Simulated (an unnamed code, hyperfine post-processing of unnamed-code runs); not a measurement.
# 7Li NMR of paramagnetic LiFeP2O7, part 2 of 2

Wanted: contact shifts and dipolar anisotropies of 7Li, 31P and 17O in paramagnetic LiFeP2O7 at 320 K.

DFT, PBEsol+U, plane-wave PAW, default files, collinear spin, scalar-relativistic.

So far: The structure; Saturated spin state.

### 3. One ion reversed at a time

Above the ordering point the moments are not free: their couplings set the Weiss constant, which scales every shift. Reversing one ion measures these couplings, and shows at once how much of each shift that ion sends.

The input, input.yaml:

```yaml
crystal:
  lattice:
    - [6.36399, 0.0, 0.0]
    - [0.902237, 6.361552, 0.0]
    - [2.69344, 0.277591, 6.407176]
  atoms:
    - { symbol: Fe, position: [0.9009938025, 0.3533614279, 0.2234844767], spin: -3.9 }
    - { symbol: Fe, position: [0.0990061975, 0.6466385721, 0.7765155233], spin: 3.9 }
    - { symbol: P, position: [0.7887675693, 0.8662635104, 0.2261537258] }
    - { symbol: P, position: [0.2112324307, 0.1337364896, 0.7738462742] }
    - { symbol: P, position: [0.6587939517, 0.613804825, 0.6384256328] }
    - { symbol: P, position: [0.3412060483, 0.386195175, 0.3615743672] }
    - { symbol: O, position: [0.0602825646, 0.9669815398, 0.7685834862] }
    - { symbol: O, position: [0.7852584452, 0.6911284254, 0.7611220198] }
    - { symbol: O, position: [0.9458219255, 0.6665644092, 0.1169127899] }
    - { symbol: O, position: [0.4077139217, 0.6006278636, 0.7777742075] }
    - { symbol: O, position: [0.5922860783, 0.3993721364, 0.2222257925] }
    - { symbol: O, position: [0.7793846014, 0.4124132818, 0.5240957836] }
    - { symbol: O, position: [0.6533909657, 0.7968161244, 0.4648901813] }
    - { symbol: O, position: [0.0541780745, 0.3334355908, 0.8830872101] }
    - { symbol: O, position: [0.2147415548, 0.3088715746, 0.2388779802] }
    - { symbol: O, position: [0.3466090343, 0.2031838756, 0.5351098187] }
    - { symbol: O, position: [0.9397174354, 0.0330184602, 0.2314165138] }
    - { symbol: O, position: [0.3888808343, 0.0525939798, 0.8624989802] }
    - { symbol: O, position: [0.6111191657, 0.9474060202, 0.1375010198] }
    - { symbol: O, position: [0.2206153986, 0.5875867182, 0.4759042164] }
    - { symbol: Li, position: [0.2977172785, 1.0069646326, 0.160367808] }
    - { symbol: Li, position: [0.7022827215, -0.0069646326, 0.839632192] }
magnetization:
  spin_polarized: true
kpoints:
  mp_grid: { grid: [4, 3, 3] }
scf:
  lower_state_search: "off"
  occupations: { method: fermi_dirac, width: 0.02 }
hamiltonian:
  xc: pbesol
  hubbard: [{ species: Fe, l: d, u_eff: 4 }]
output:
  efg:
    contact_densities: true
    quadrupole_moments_barn: { O: -0.02558, Li: -0.0401 }
  forces: false
```

Started as:

```
dft run input.yaml --threads 8 --pin off --max-ram 16384MiB --backend cpu --events-out ev --progress --plain --runs-dir out
```

Output:

```text
[a pick of lines, long numbers rounded; other set-up, energy and force rows are left out]
[...]
atom   1  Fe V_zz =    -3.824744   η = 0.9755   by run symmetry: allowed
[...]
atom   2  Fe V_zz =    -3.824803   η = 0.9756   by run symmetry: allowed
[...]
atom   3  P  V_zz =    +5.100488   η = 0.6443   by run symmetry: allowed
[...]
atom   4  P  V_zz =    +5.100514   η = 0.6443   by run symmetry: allowed
[...]
atom   5  P  V_zz =    +5.592510   η = 0.0694   by run symmetry: allowed
[...]
atom   6  P  V_zz =    +5.592515   η = 0.0694   by run symmetry: allowed
[...]
atom   7  O  V_zz =    +9.570686   η = 0.2955   by run symmetry: allowed   C_q = -5.9197 MHz
[...]
atom   8  O  V_zz =    +9.963338   η = 0.2610   by run symmetry: allowed   C_q = -6.1625 MHz
[...]
atom   9  O  V_zz =    +8.955233   η = 0.8466   by run symmetry: allowed   C_q = -5.5390 MHz
[...]
atom  12  O  V_zz =    +9.413175   η = 0.4794   by run symmetry: allowed   C_q = -5.8223 MHz
[...]
atom  13  O  V_zz =   +13.855087   η = 0.2964   by run symmetry: allowed   C_q = -8.5697 MHz
[...]
atom  14  O  V_zz =    +8.955223   η = 0.8466   by run symmetry: allowed   C_q = -5.5390 MHz
[...]
atom  15  O  V_zz =    +9.963401   η = 0.2610   by run symmetry: allowed   C_q = -6.1626 MHz
[...]
atom  16  O  V_zz =   +13.855093   η = 0.2964   by run symmetry: allowed   C_q = -8.5697 MHz
[...]
atom  17  O  V_zz =    +9.570753   η = 0.2955   by run symmetry: allowed   C_q = -5.9197 MHz
[...]
atom  18  O  V_zz =    +8.507664   η = 0.2363   by run symmetry: allowed   C_q = -5.2622 MHz
[...]
atom  19  O  V_zz =    +8.507678   η = 0.2363   by run symmetry: allowed   C_q = -5.2622 MHz
[...]
atom  20  O  V_zz =    +9.413109   η = 0.4794   by run symmetry: allowed   C_q = -5.8222 MHz
[...]
atom  21  Li V_zz =    -0.107772   η = 0.9552   by run symmetry: allowed   C_q = +0.1045 MHz
[...]
atom  22  Li V_zz =    -0.107773   η = 0.9552   by run symmetry: allowed   C_q = +0.1045 MHz
[...]
Occupation matrices written to <dir>
```

Elapsed: 26 s, on 8 threads of Arm Neoverse V1, shared host; peak memory 1.8 GiB.

The parallel state has -20122.6205 eV at zero smearing. Each flip reverses one ion with all its periodic images. It gives an energy and, by half the change of the contact field, the share of that set of ions in each shift at 320 K (ppm; atoms of one site can get unlike shares):

```
atom reversed  energy (eV)  change (meV)        Li         P(1)          P(2)         O(1)         O(2)           O(3)         O(4)
          Fe1  -20122.6537         -33.2  31 / 164  1200 / 5730  5030 / 12500  401 / 25100  549 / 26800  17600 / 22500  696 / 31500
```

In mean-field theory Θ = ΔE (S + 1) / (6 S k_B): Θ = -90 K. Couplings between an ion and its own images are missing, but in this cell they lie beyond the nearest magnetic neighbours. Θ = 0 is used for the shifts.

### 4. Cost against result

Spin transfer to the ligands hangs on how far the functional delocalises the open shell, so other levels show how much the fields depend on it.

Contact fields (T) with all moments parallel; times on 8 threads of Arm Neoverse V1, shared host. Each level takes the cutoff that its files ask for.

```
              level  moment (μB)  time      Li  P(1)  P(2)  O(1)  O(2)  O(3)
  PBEsol +U Fe 4 eV        10.00  27 s  0.0397  1.41  3.58  5.21  5.59  8.18
r2SCAN +U Fe 2.5 eV        10.00  37 s  0.0279  1.26  3.46  6.13  6.42  9.37
  PBEsol +U Fe 3 eV        10.00  23 s  0.0427  1.46  3.69  5.42  5.78  8.51
```

### 5. Shifts at temperature

The shift is δ = B · g μB (S + 1) / (3 k_B (T − Θ)) with g = 2; at 320 K and Θ = 0 K one tesla gives 4898 ppm. The anisotropy is a sum over point dipoles on the Fe ions, scaled alike; on atoms bound to Fe, spin in their own p shell adds an anisotropy that this leaves out.

```
site  nucleus  δ_iso (ppm)  with the calculated Θ  reduced anisotropy (ppm)  asymmetry
  Li      7Li          195                    152                      1310       0.28
P(1)      31P         6930                   5410                      1910       0.59
P(2)      31P        17500                  13700                     -1650       0.59
O(1)      17O        25500                  19900                      5860       0.14
O(2)      17O        27400                  21400                      5500       0.08
O(3)      17O        40100                  31300                     -4670       0.66
O(4)      17O        32200                  25200                      6300       0.12
O(5)      17O        30000                  23400                      5830       0.17
O(6)      17O         1510                   1180                      -821       0.34
O(7)      17O          340                    265                      -821       0.74
```

The reduced anisotropy is δ_zz − δ_iso, with zz the principal value farthest from δ_iso. The Weiss constant adds its own doubt: exchange couplings from semilocal functionals with a U can miss even their sign, and a Θ lower by 100 K would lower every shift by 24 %.

7Li MAS at 2.35 T (38.9 MHz), 30 kHz, 320 K; contact and dipolar shift alone, no orbital or quadrupolar part; lines under 1.5 % of the strongest are left out. NMR lines, with heights relative to the strongest:

```
position (ppm)      label  intensity
       -1348.2      Li -2        2.3
        -576.8      Li -1         28
         194.7  Li centre        100
         966.1      Li +1         17
        1737.5      Li +2        6.7
```

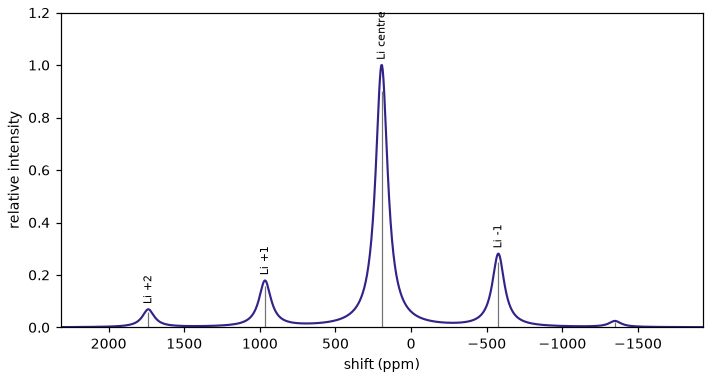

The NMR spectrum, broadened with Lorentzians of width 96 ppm; bars mark the lines.

31P MAS at 2.35 T (40.5 MHz), 30 kHz, 320 K; contact and dipolar shift alone, no orbital or quadrupolar part; lines under 1.5 % of the strongest are left out. Lines of the NMR spectrum (strongest = 100):

```
position (ppm)        label  intensity
        4709.2      P(1) -3        2.8
        5449.1      P(1) -2         13
        6189.1      P(1) -1         64
        6929.1  P(1) centre         78
        7669.1      P(1) +1         40
        8409.1      P(1) +2         21
        9149.1      P(1) +3        4.9
       15294.2      P(2) -3        2.9
       16034.2      P(2) -2         16
       16774.2      P(2) -1         38
       17514.1  P(2) centre        100
       18254.1      P(2) +1         57
       18994.1      P(2) +2        9.3
       19734.1      P(2) +3        1.7
```

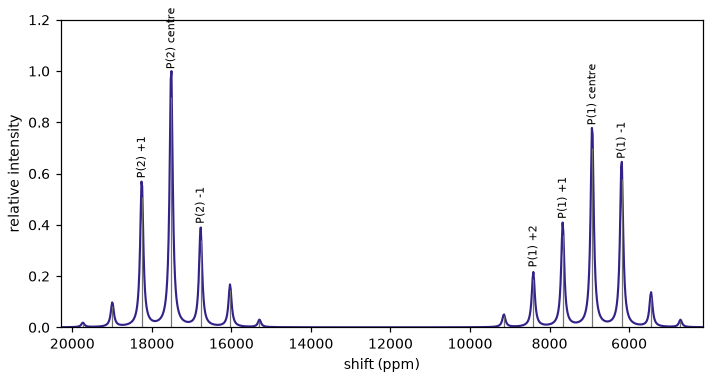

The NMR spectrum, broadened with Lorentzians of width 92 ppm; bars mark the lines.

### 6. Results

| Quantity | Value |
| --- | --- |
| spin of Fe | 2.50 |
| Weiss constant, mean field (rough, not used) | -90 K |
| 7Li contact shift at 320 K, Θ = 0 K | 195 ppm |
| 31P contact shift at 320 K, Θ = 0 K | 6930, 17500 ppm |
| 17O contact shift at 320 K, Θ = 0 K | 25500, 27400, 40100, 32200, 30000, 1510, 340 ppm |

What this shows: At 320 K the Fe moments shift 7Li on Li by 195 ppm, 31P on P(1) by 6930 ppm, 31P on P(2) by 17500 ppm, 17O on O(1) by 25500 ppm, 17O on O(2) by 27400 ppm and 17O on O(3) by 40100 ppm, scaled with a pure Curie law. No measured Weiss constant is at hand, and the one from single flips is too rough to scale with, so the shifts are given for a pure Curie law; each 30 K of Θ would move them by about 9 %. The calculated Θ of -90 K would multiply them by 0.78. Over the levels shown that keep the moment, the field at Li runs from 0.0279 T (r2SCAN +U Fe 2.5 eV) to 0.0427 T (PBEsol +U Fe 3 eV). 1 further run of this session (trial settings, or flips that did not finish) is not shown. All this holds only well above the ordering temperature and the strongest exchange, neither of which is computed. The orbital (chemical) shift and the pseudocontact shift from g anisotropy are not included. For anions bound to the magnetic ion the point-dipole anisotropy lacks the spin in their own p orbitals, and their lines are broad and relax fast. On O(6) and O(7) total and valence fields differ by over a quarter of the total (by up to 1.7 times the total); that core part hangs on the functional and on the program's treatment of the cores, and where it exceeds the total neither size nor sign of the shift is settled. The dipole sum is for a spherical crystallite; bulk susceptibility, which broadens real lines, and quadrupolar couplings are left out.

[Logs are printed without paths, hosts, clocks, repeated set-up lines and the standing remarks that a program may print on its own settings, such as how far it seeks lower states.]

[Hosts, paths, dates, database ids (printed as entryN), source tags and the programs' standing remarks are cut or masked in the printed files.]
